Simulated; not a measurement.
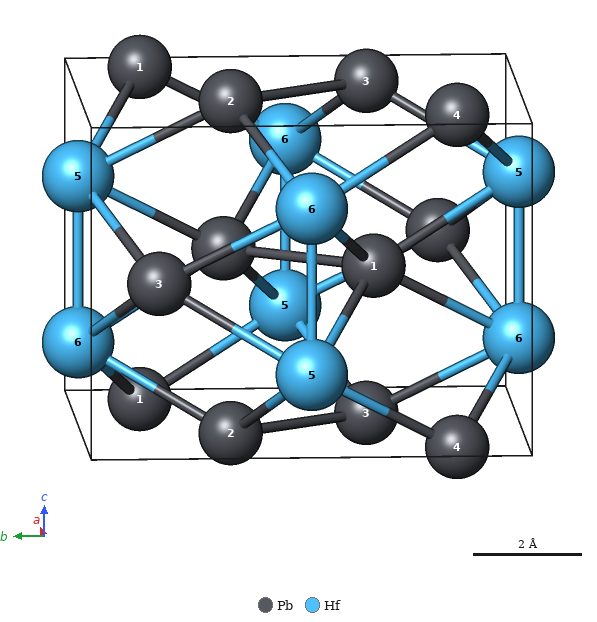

Figure 1. The structure as given in the input (ball-and-stick view of the cell 2 times as large as that of the calculation, set on its symmetry axes, seen at an oblique angle; atoms are numbered from 1 in the order of the input).

**Run report: HfPb$_{2}$, single-point calculation**

HfPb$_{2}$ (Ibam, 6 atoms in the cell), computed with DFT PBE, scalar-relativistic, plane waves, PAW, no spin polarisation.

The structure was made by swapping elements on the sites of another compound; it need not be a known phase. It belongs to a series of runs on one base structure; here: Au replaced by Hf, lengths x 1.055, a random strain and shift of atoms within the space group. Figures and captions count atoms from 1; the log counts them from 0 in places.

## Input
```yaml
crystal:
  lattice:
    - [-4.1072934132, 4.0402407731, 3.1286661562]
    - [4.1072934132, -4.0402407731, 3.1286661562]
    - [4.1072934132, 4.0402407731, -3.1286661562]
  atoms:
    - { symbol: Pb, position: [0.1350648298, 0.1620684611, 0.2971332909] }
    - { symbol: Pb, position: [0.6350648298, 0.3379315389, -0.0270036312] }
    - { symbol: Pb, position: [0.3649351702, 0.6620684611, 1.0270036312] }
    - { symbol: Pb, position: [0.8649351702, 0.8379315389, 0.7028667091] }
    - { symbol: Hf, position: [0.75, 0.25, 0.5] }
    - { symbol: Hf, position: [0.25, 0.75, 0.5] }
basis:
  ecutwfc: 420
kpoints:
  mp_grid: { grid: [4, 4, 4] }
hamiltonian:
  xc: pbe
scf:
  occupations: { method: gaussian, width: 0.1 }
output:
  forces: true
  stress: true
  eigenvalues: true
```

Run on 1 thread of an Arm (aarch64) CPU, shared host.

## The program's output
```
Engine: dft, aarch64-unknown-linux-gnu
Pseudopotentials: kind: paw
Pseudopotential: Pb, paw, valence charge 14, recommended cutoff 420 eV (normal), Pb.paw
Pseudopotential: Hf, paw, valence charge 26, recommended cutoff 420 eV (normal), Hf.paw
Functional definition: PBE
  parameter kappa = 0.804
  parameter beta = 0.06672455060314922
  exchange = pbe_x(kappa = kappa, mu = beta*pi^2/3)
  correlation = pbe_c(beta = beta)
Crystal: 6 atoms, lattice volume = 207.674 Å³
Basis set: ecut = 420 eV, 4039 PW (Γ), exchange–correlation on 90×90×90 points (8 copies of the dense FFT grid, shifted against one another)
Bands: 65, of which v1, the nominal top of the filled ones, is band 54 counted from 1 (53 counted from 0)
Symmetry: 8 space group operations
Space group: Ibam (ITA 72), of the structure as read, at distance tolerance 5.9e-5 Å
k-points: 18 of 64
Non-local potential: Pb, projectors of the file, l = 0: 2, l = 1: 2, l = 2: 2, l = 3: 2
Non-local potential: Hf, projectors of the file, l = 0: 3, l = 1: 2, l = 2: 2, l = 3: 3
PAW form: soft (Blöchl's): semilocal exchange-correlation on the pseudo side does not see the compensation charge
PAW one-centre angular grid: Pb, 590 points (default); XC on 64 Gauss nodes
PAW one-centre angular grid: Hf, 590 points (default); XC on 64 Gauss nodes
Initial density: superposition of atomic densities (neutral atoms: chi_scale 0, normalization atom), corrected by the library's trained network
Initial wavefunctions: pseudopotential atomic-orbital guess
Functional: x = pbe(κ = 0.804, μ = 0.2195149727645171), c = pbe(β = 0.06672455060314922)
SCF iter   1: F=—  HF=-79065.890790 eV  |F-HF|=—  |Δ(HF+E_count)|=         —  Δρ=3.00e-3  dr2=2.35e-2  ethr=1.77e-3  ⟨swp⟩=6.2  Hψ=4191  notcnv=0
preconditioner: auto → Resta (q_TF=auto, 2.447 Å⁻¹)  ε∞=4.1  [insulator: Δε(μ)=0.147 eV  Ē_g=13.955 eV  σ=0.100 eV  W_gap=0.56  n_scr=50 (ndim 8)  ℏωp=24.7 eV  f_vac=0.000  D(μ)=6.54/eV (n_scr^D=46)  ε∞_Penn≈4.1]
SCF iter   2: F=—  HF=-79065.892684 eV  |F-HF|=—  |Δ(HF+E_count)|=   1.89e-3  Δρ=1.73e-3  dr2=5.39e-3  ethr=2.17e-5  ⟨swp⟩=2.0  Hψ=1480  notcnv=0
SCF iter   3: F=—  HF=-79065.893537 eV  |F-HF|=—  |Δ(HF+E_count)|=   8.53e-4  Δρ=3.20e-4  dr2=1.84e-4  ethr=4.99e-6  ⟨swp⟩=2.0  Hψ=1245  notcnv=0
automatic band count: iteration 3 solves 64 bands in place of 65: the levels show a gap, and the empty bands left out lie too high to hold charge; the band table lists the bands solved (type scf.n_extra_bands for more)
SCF iter   4: F=—  HF=-79065.893621 eV  |F-HF|=—  |Δ(HF+E_count)|=   8.33e-5  Δρ=7.29e-5  dr2=9.81e-6  ethr=1.71e-7  ⟨swp⟩=2.2  Hψ=1977  notcnv=0
SCF iter   5: F=—  HF=-79065.893610 eV  |F-HF|=—  |Δ(HF+E_count)|=   1.09e-5  Δρ=3.25e-5  dr2=1.94e-6  ethr=9.08e-9  ⟨swp⟩=2.0  Hψ=2075  notcnv=0
SCF iter   6: F=—  HF=-79065.893609 eV  |F-HF|=—  |Δ(HF+E_count)|=   5.92e-7  Δρ=1.19e-5  dr2=3.19e-7  ethr=1.80e-9  ⟨swp⟩=2.0  Hψ=2076  notcnv=0
SCF iter   7: F=-79065.893609 eV  HF=-79065.893609 eV  |F-HF|=1.64e-8  |Δ(HF+E_count)|=   1.76e-7  Δρ=3.56e-6  dr2=3.15e-8  ethr=9.26e-11  ⟨swp⟩=8.5  Hψ=4270  notcnv=0
SCF 1 converged in 7 iterations: F = -79065.893609 eV  dr2 = 3.15e-8
  greatest PAW one-centre occupation: 0.998 electrons in one spin orbital (limit 2), on the Hf atom at site 5 (counted from 0), in its partial waves of l = 3
SCF converged after 7 iterations
Free energy (F): -79065.893609 eV
Harris-Foulkes:  -79065.893609 eV  (|F-HF|=1.64e-8)
Internal energy: -79065.860560 eV  (E = F + TS)
E sigma→0 (E₀):  -79065.877085 eV
Entropy (-TS):   -0.033049 eV (-5.508 meV/atom)
Fermi energy:    9.708295 eV
--- Per-component energies (eV) ---
  E_band       = -679.430507
  E_kinetic    = 1982.981566
  E_local      = -18990.040760  (includes V_loc(G=0)·N_el)
  E_nonlocal   = -1092.408139
  E_hartree    = 8479.893913
  E_xc         = -1469.566639
  E_vxc        = -1044.742898  (∫ρ·V_xc dr)
  E_paw        = -55479.524412  (= ΣΔE_a)
  E_vpaw       = 1504.999809  (= ΣTr[D̂ρ^β])
  E_aug_tail   = 0.000193  (compensation charges beyond the density's cutoff)
  E_ewald      = -12497.196283
  E_smearing   = -0.033049  (= −TS)
  E_closure    = -0.000000  (closes the sum)
  Σ components = -79065.893609   (vs F -79065.893609, Δ=0.00e0)
--- Forces (eV/Å), atoms counted from 1 ---
  atom   1  Pb     0.23055303     0.43954775     0.00000000
  atom   2  Pb    -0.23055303     0.43954775     0.00000000
  atom   3  Pb     0.23055303    -0.43954775    -0.00000000
  atom   4  Pb    -0.23055303    -0.43954775     0.00000000
  atom   5  Hf    -0.00000000     0.00000000     0.00000000
  atom   6  Hf     0.00000000     0.00000000     0.00000000
  max |Σ_I F_I| component: 2.78e-17 eV/Å
--- Stress (GPa, compression-positive) ---
       -8.214216       0.000000       0.000000
        0.000000      -8.404131       0.000000
        0.000000       0.000000      -9.328625
  P = ⅓ Tr σ = -8.6490 GPa (-86.490 kbar)
--- Band table (eV; the first three rows and the last of 18) ---
  k-point 0: bands = ["-53.1245", "-53.1021", "-21.8292", "-21.7834", "-21.7681", "-21.7541", "-21.7210", "-21.3102", "-6.8106", "-6.7991", "-6.7889", "-6.7791", "-6.7649", "-6.7571", "-6.7487", "-6.7284", "-6.7077", "-6.7027", "-6.7009", "-6.6961", "-6.6883", "-6.6853", "-6.6701", "-6.6660", "-6.6631", "-6.6439", "-6.6323", "-6.6268", "-3.1524", "-3.1512", "-3.1505", "-3.1497", "-3.1131", "-3.1030", "-3.1022", "-3.0944", "-3.0812", "-3.0627", "-3.0619", "-3.0516", "-3.0327", "-3.0156", "0.0800", "2.2428", "2.6691", "2.9126", "6.9067", "7.9164", "8.0131", "8.0249", "8.6070", "8.8496", "8.9681", "9.2766", "9.4350", "9.5150", "10.0954", "10.6794", "10.9154", "11.3387", "12.5157", "12.6737", "12.7582", "13.0697"]
  k-point 1: bands = ["-53.1245", "-53.1021", "-21.8293", "-21.7834", "-21.7682", "-21.7541", "-21.7209", "-21.3102", "-6.8203", "-6.8125", "-6.8031", "-6.7721", "-6.7561", "-6.7491", "-6.7380", "-6.7284", "-6.7114", "-6.7067", "-6.7012", "-6.6927", "-6.6846", "-6.6802", "-6.6695", "-6.6627", "-6.6622", "-6.6499", "-6.6300", "-6.6275", "-3.1525", "-3.1513", "-3.1506", "-3.1498", "-3.1131", "-3.1033", "-3.1023", "-3.0944", "-3.0811", "-3.0627", "-3.0620", "-3.0516", "-3.0327", "-3.0155", "0.3234", "2.0090", "2.4917", "2.8712", "6.6271", "8.0699", "8.1966", "8.2888", "8.5345", "8.6581", "8.7666", "9.0038", "9.3610", "9.9236", "10.2769", "10.9135", "11.4245", "11.9901", "12.3125", "12.6196", "12.7619", "13.0827"]
  k-point 2: bands = ["-53.1245", "-53.1021", "-21.8294", "-21.7834", "-21.7683", "-21.7542", "-21.7209", "-21.3102", "-6.8292", "-6.8258", "-6.8038", "-6.7719", "-6.7517", "-6.7376", "-6.7298", "-6.7290", "-6.7190", "-6.7082", "-6.7046", "-6.6943", "-6.6802", "-6.6720", "-6.6696", "-6.6604", "-6.6601", "-6.6489", "-6.6332", "-6.6275", "-3.1526", "-3.1513", "-3.1507", "-3.1499", "-3.1132", "-3.1035", "-3.1023", "-3.0943", "-3.0811", "-3.0627", "-3.0620", "-3.0516", "-3.0327", "-3.0155", "0.7769", "1.4409", "2.3914", "2.8893", "6.7200", "7.9180", "7.9787", "8.2424", "8.3860", "8.4437", "8.8000", "9.3236", "9.4695", "10.3629", "10.4049", "11.0369", "11.7610", "11.8086", "12.4596", "13.1049", "13.1127", "13.4630"]
  k-point 17: bands = ["-53.1245", "-53.1021", "-21.8296", "-21.7833", "-21.7685", "-21.7543", "-21.7209", "-21.3103", "-6.8423", "-6.8315", "-6.8257", "-6.7764", "-6.7469", "-6.7282", "-6.7274", "-6.7210", "-6.7143", "-6.7085", "-6.6910", "-6.6882", "-6.6836", "-6.6723", "-6.6684", "-6.6622", "-6.6548", "-6.6441", "-6.6380", "-6.6287", "-3.1527", "-3.1513", "-3.1508", "-3.1501", "-3.1133", "-3.1041", "-3.1025", "-3.0943", "-3.0811", "-3.0627", "-3.0623", "-3.0515", "-3.0326", "-3.0153", "1.3820", "1.6235", "2.0642", "2.3932", "5.2639", "6.6020", "7.9398", "8.4200", "9.2071", "9.3340", "9.6340", "9.8392", "10.9398", "11.0149", "11.1578", "11.2872", "11.4384", "11.9647", "12.1460", "12.6080", "12.6715", "13.1189"]
```

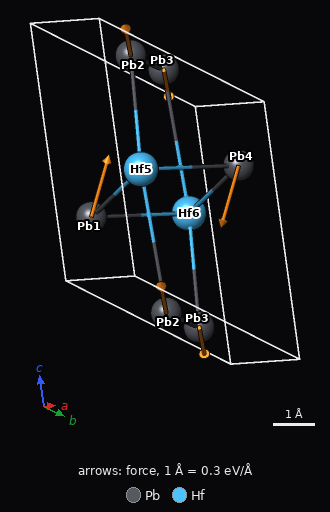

Figure 2. Forces on the atoms as orange arrows (ball-and-stick view of the cell of the calculation, seen at an oblique angle; atoms are numbered from 1 in the order of the input). The largest act on all 4 Pb atoms (0.50 eV/Å). The geometry is not a stationary point of this energy.

## Key numbers

| quantity | value |
| --- | --- |
| outcome | converged |
| space group (tolerance 0.01 Å) | Ibam (72) |
| electrons treated | 108 |
| free energy | −79065.8936 eV |
| Fermi energy | 9.708 eV |
| gap on the k-point mesh | none (metallic) |
| pressure | −8.65 GPa |
| largest force (length of the vector) | 0.496 eV/Å |
| wall time | 14 s |
| peak memory | 0.54 GiB |

## Remarks

Spin–orbit coupling is left out, which matters for Hf and Pb. The cell is under a tension of 8.6 GPa at this level, so it is not at its equilibrium volume.
